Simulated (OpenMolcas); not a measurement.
Co⁴⁺: multiconfigurational calculation

Co⁴⁺, among 4 point charges of −2.5 e at 1.86 Å, square (D4h), whose field is part of the energies. Computed at this level: state-averaged SS-CASPT2, IPEA shift 0.25, imaginary shift 0.1 hartree, closed shells 3s 3p correlated, active space 5 electrons in the shell 3d, basis ANO-RCC-VDZP, DKH2 scalar Hamiltonian, spin-orbit coupling by RASSI with atomic mean-field integrals (OpenMolcas).

Input file:
```
&GATEWAY
Coord
1

Co 0.0 0.0 0.0
Basis=ANO-RCC-VDZP
Group=XYZ
NoMove
AngMom=0.0 0.0 0.0
AMFI
XField
2 Angstrom 0
1.860000 0.000000 0.000000 -2.500000
0.000000 1.860000 0.000000 -2.500000
&SEWARD
&RASSCF
FileOrb=start.orb
Symmetry=1
Spin=6
nActEl=5 0 0
Inactive=3 6
Ras2=5 0
CIRoot=1 1 1
SDav=1
CIMx=300
Iter=120 100
PrWF=0.3
OrbListing=Nothing
MaxOrb=0
>>> COPY $Project.JobIph JOB001
&RASSCF
FileOrb=start.orb
Symmetry=1
Spin=4
nActEl=5 0 0
Inactive=3 6
Ras2=5 0
CIRoot=24 24 1
SDav=24
CIMx=300
Iter=120 100
PrWF=0.3
OrbListing=Nothing
MaxOrb=0
>>> COPY $Project.JobIph JOB002
&RASSCF
FileOrb=start.orb
Symmetry=1
Spin=2
nActEl=5 0 0
Inactive=3 6
Ras2=5 0
CIRoot=75 75 1
SDav=75
CIMx=300
Iter=120 100
PrWF=0.3
OrbListing=Nothing
MaxOrb=0
>>> COPY $Project.JobIph JOB003
&RASSI
NrOfJobIphs=3 1 24 75
1
1 2 3 4 5 6 7 8 9 10 11 12 13 14 15 16 17 18 19 20 21 22 23 24
1 2 3 4 5 6 7 8 9 10 11 12 13 14 15 16 17 18 19 20 21 22 23 24 25 26 27
28 29 30 31 32 33 34 35 36 37 38 39 40 41 42 43 44 45 46 47 48 49 50 51
52 53 54 55 56 57 58 59 60 61 62 63 64 65 66 67 68 69 70 71 72 73 74 75
IphNames
JOB001
JOB002
JOB003
EJob
SpinOrbit
DIPRint=1.0
SOCoupling=1000.0
Subsets=2
Property=9
'ANGMOM' 1 'ANGMOM' 2 'ANGMOM' 3 'MLTPL  1' 1 'MLTPL  1' 2 'MLTPL  1' 3
'AMFI' 1 'AMFI' 2 'AMFI' 3
SOProperty=3
'ANGMOM' 1 'ANGMOM' 2 'ANGMOM' 3
>>> COPY JOB001 $Project.JobIph
&CASPT2
Multistate=1 1
Frozen=2 3
IPEA=0.25
Imaginary=0.1
MaxIter=60
WThr=0.0 0.3 0.05
PrWF=0.5
NoMix
>>> COPY JOB002 $Project.JobIph
&CASPT2
Multistate=24 1 2 3 4 5 6 7 8 9 10 11 12 13 14 15 16 17 18 19 20 21 22
23 24
NoMult
Frozen=2 3
IPEA=0.25
Imaginary=0.1
MaxIter=60
WThr=0.0 0.3 0.05
PrWF=0.5
NoMix
>>> COPY JOB003 $Project.JobIph
&CASPT2
Multistate=75 1 2 3 4 5 6 7 8 9 10 11 12 13 14 15 16 17 18 19 20 21 22
23 24 25 26 27 28 29 30 31 32 33 34 35 36 37 38 39 40 41 42 43 44 45 46
47 48 49 50 51 52 53 54 55 56 57 58 59 60 61 62 63 64 65 66 67 68 69 70
71 72 73 74 75
NoMult
Frozen=2 3
IPEA=0.25
Imaginary=0.1
MaxIter=60
WThr=0.0 0.3 0.05
PrWF=0.5
NoMix
```

The file start.orb holds starting orbitals from an earlier step. A driver script formed the levels outside the program, from RASSI's spin-orbit matrix and the CASPT2 energies (for multi-state variants, the effective Hamiltonian), averaged over the components of each term or state. The log and the time are those of the CASPT2 step.

Log (extracts):
```
--- CASPT2 ---
Orbital specifications:
      -----------------------

      Symmetry species                           1   2
                                                ag  au
      Frozen orbitals                            2   3
      Inactive orbitals                          1   3
      Active orbitals                            5   0
      Secondary orbitals                         7  13
      Deleted orbitals                           0   0
      Number of basis functions                 15  19
Type of calculation                        SS-CASPT2
      Fock operator                              state-specific
      IPEA shift                                 0.25
      Real shift                                 0.00
      Imaginary shift                            0.10
      The input orbitals will be transformed to quasi-canonical
Reference energy:       -1399.4245070703
      E2 (Non-variational):      -0.2496175295
      Shift correction:          -0.0000479631
      E2 (Variational):          -0.2496654926
      Total energy:           -1399.6741725628
      Residual norm:              0.0000004315
      Reference weight:           0.96848
      Contributions to the CASPT2 correlation energy
      Active & Virtual Only:         -0.0457718305
      One Inactive Excited:          -0.1316173460
      Two Inactive Excited:          -0.0722283529
::    CASPT2 Root  1     Total energy:  -1399.67417256
--- CASPT2 ---
Orbital specifications:
      -----------------------

      Symmetry species                           1   2
                                                ag  au
      Frozen orbitals                            2   3
      Inactive orbitals                          1   3
      Active orbitals                            5   0
      Secondary orbitals                         7  13
      Deleted orbitals                           0   0
      Number of basis functions                 15  19
Type of calculation                        SS-CASPT2
      Fock operator                              state-specific
      IPEA shift                                 0.25
      Real shift                                 0.00
      Imaginary shift                            0.10
      The input orbitals will be transformed to quasi-canonical
Reference energy:       -1399.2529770605
      E2 (Non-variational):      -0.2630021734
      Shift correction:          -0.0000577434
      E2 (Variational):          -0.2630599168
      Total energy:           -1399.5160369773
      Residual norm:              0.0000006798
      Reference weight:           0.96576
      Contributions to the CASPT2 correlation energy
      Active & Virtual Only:         -0.0512938564
      One Inactive Excited:          -0.1382322015
      Two Inactive Excited:          -0.0734761155
Reference energy:       -1399.2512400188
      E2 (Non-variational):      -0.2613090678
      Shift correction:          -0.0000556143
      E2 (Variational):          -0.2613646822
      Total energy:           -1399.5126047010
      Residual norm:              0.0000006774
      Reference weight:           0.96625
      Contributions to the CASPT2 correlation energy
      Active & Virtual Only:         -0.0504423127
      One Inactive Excited:          -0.1373163346
      Two Inactive Excited:          -0.0735504206
::    CASPT2 Root  1     Total energy:  -1399.51603698
::    CASPT2 Root  2     Total energy:  -1399.51260470
::    CASPT2 Root  3     Total energy:  -1399.51260470
::    CASPT2 Root  4     Total energy:  -1399.50708262
::    CASPT2 Root  5     Total energy:  -1399.50126765
::    CASPT2 Root  6     Total energy:  -1399.50126766
::    CASPT2 Root  7     Total energy:  -1399.49450007
::    CASPT2 Root  8     Total energy:  -1399.49496860
::    CASPT2 Root  9     Total energy:  -1399.48878921
::    CASPT2 Root 10     Total energy:  -1399.49480890
::    CASPT2 Root 11     Total energy:  -1399.49480890
::    CASPT2 Root 12     Total energy:  -1399.47505408
::    CASPT2 Root 13     Total energy:  -1399.47238513
::    CASPT2 Root 14     Total energy:  -1399.46087882
::    CASPT2 Root 15     Total energy:  -1399.45196079
::    CASPT2 Root 16     Total energy:  -1399.43953273
::    CASPT2 Root 17     Total energy:  -1399.43953273
::    CASPT2 Root 18     Total energy:  -1399.37830833
::    CASPT2 Root 19     Total energy:  -1399.36190574
::    CASPT2 Root 20     Total energy:  -1399.36190574
::    CASPT2 Root 21     Total energy:  -1399.34775761
::    CASPT2 Root 22     Total energy:  -1399.34609831
::    CASPT2 Root 23     Total energy:  -1399.34609830
::    CASPT2 Root 24     Total energy:  -1399.33005566
--- CASPT2 ---
Orbital specifications:
      -----------------------

      Symmetry species                           1   2
                                                ag  au
      Frozen orbitals                            2   3
      Inactive orbitals                          1   3
      Active orbitals                            5   0
      Secondary orbitals                         7  13
      Deleted orbitals                           0   0
      Number of basis functions                 15  19
Type of calculation                        SS-CASPT2
      Fock operator                              state-specific
      IPEA shift                                 0.25
      Real shift                                 0.00
      Imaginary shift                            0.10
      The input orbitals will be transformed to quasi-canonical
Reference energy:       -1399.1654939156
      E2 (Non-variational):      -0.2592929883
      Shift correction:          -0.0000538390
      E2 (Variational):          -0.2593468273
      Total energy:           -1399.4248407429
      Residual norm:              0.0000004012
      Reference weight:           0.96675
      Contributions to the CASPT2 correlation energy
      Active & Virtual Only:         -0.0473423114
      One Inactive Excited:          -0.1462499719
      Two Inactive Excited:          -0.0657007051
Reference energy:       -1399.1652456726
      E2 (Non-variational):      -0.2600909058
      Shift correction:          -0.0000547627
      E2 (Variational):          -0.2601456685
      Total energy:           -1399.4253913412
      Residual norm:              0.0000004102
      Reference weight:           0.96652
      Contributions to the CASPT2 correlation energy
      Active & Virtual Only:         -0.0476770688
      One Inactive Excited:          -0.1464299348
      Two Inactive Excited:          -0.0659839023
::    CASPT2 Root  1     Total energy:  -1399.42484074
::    CASPT2 Root  2     Total energy:  -1399.42539134
::    CASPT2 Root  3     Total energy:  -1399.42539134
::    CASPT2 Root  4     Total energy:  -1399.42556288
::    CASPT2 Root  5     Total energy:  -1399.42290523
::    CASPT2 Root  6     Total energy:  -1399.42003286
::    CASPT2 Root  7     Total energy:  -1399.42003286
::    CASPT2 Root  8     Total energy:  -1399.41876125
::    CASPT2 Root  9     Total energy:  -1399.41875961
::    CASPT2 Root 10     Total energy:  -1399.41393786
::    CASPT2 Root 11     Total energy:  -1399.41393786
::    CASPT2 Root 12     Total energy:  -1399.41267948
::    CASPT2 Root 13     Total energy:  -1399.41159663
::    CASPT2 Root 14     Total energy:  -1399.41414197
::    CASPT2 Root 15     Total energy:  -1399.41241586
::    CASPT2 Root 16     Total energy:  -1399.41241588
::    CASPT2 Root 17     Total energy:  -1399.40462359
::    CASPT2 Root 18     Total energy:  -1399.40567562
::    CASPT2 Root 19     Total energy:  -1399.40166658
::    CASPT2 Root 20     Total energy:  -1399.40166658
::    CASPT2 Root 21     Total energy:  -1399.40267622
::    CASPT2 Root 22     Total energy:  -1399.39933499
::    CASPT2 Root 23     Total energy:  -1399.39933499
::    CASPT2 Root 24     Total energy:  -1399.39125525
::    CASPT2 Root 25     Total energy:  -1399.39091195
::    CASPT2 Root 26     Total energy:  -1399.38819053
::    CASPT2 Root 27     Total energy:  -1399.39032946
::    CASPT2 Root 28     Total energy:  -1399.38620055
::    CASPT2 Root 29     Total energy:  -1399.38620055
::    CASPT2 Root 30     Total energy:  -1399.37797316
```

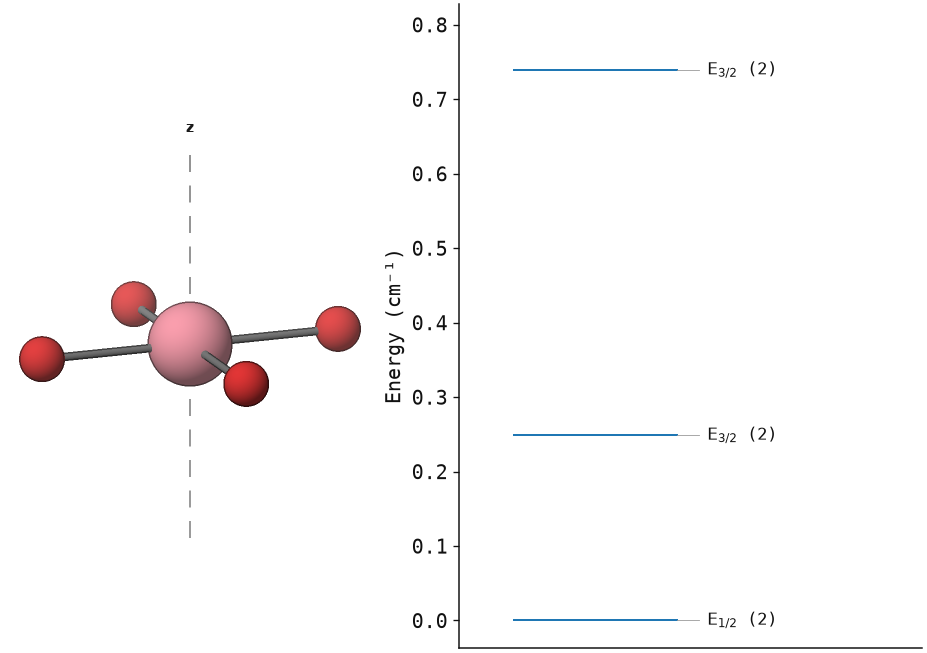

Fig. 1: Co⁴⁺ (3d⁵) among 4 point charges of −2.5 e at 1.86 Å, arranged as: square (D4h), with its levels. Labels give the representation in O, Td, D4 or D3 as the site allows (double group for half-integer spin) where it could be assigned and, in brackets, the degeneracy; spin-free states, where drawn, share the zero of the spin-orbit levels. The ground level is E₁/₂, a Kramers doublet, 100 % from states of spin multiplicity 6. Its principal g values are 2.00, 6.01 and 6.01, easy-plane. The next level lies at 0.25 cm⁻¹ (E₃/₂).

Key numbers:

| quantity | value |
| --- | --- |
| outcome | converged |
| energy of the lowest spin-free term | −1399.67417 hartree |
| energy of the lowest spin-orbit level | −1399.67443 hartree |
| CASPT2 correlation energy | −0.2497 hartree |
| largest spread among components of a term | 0.0 cm⁻¹ |
| lowest reference weight | 0.959 |
| hardware | 1 CPU thread, shared host |
| wall time | 6 s |

Notes:

Limits: point charges lack covalency, field too small at true ligand charges; small active space favours high spin, ground spin may be wrong.
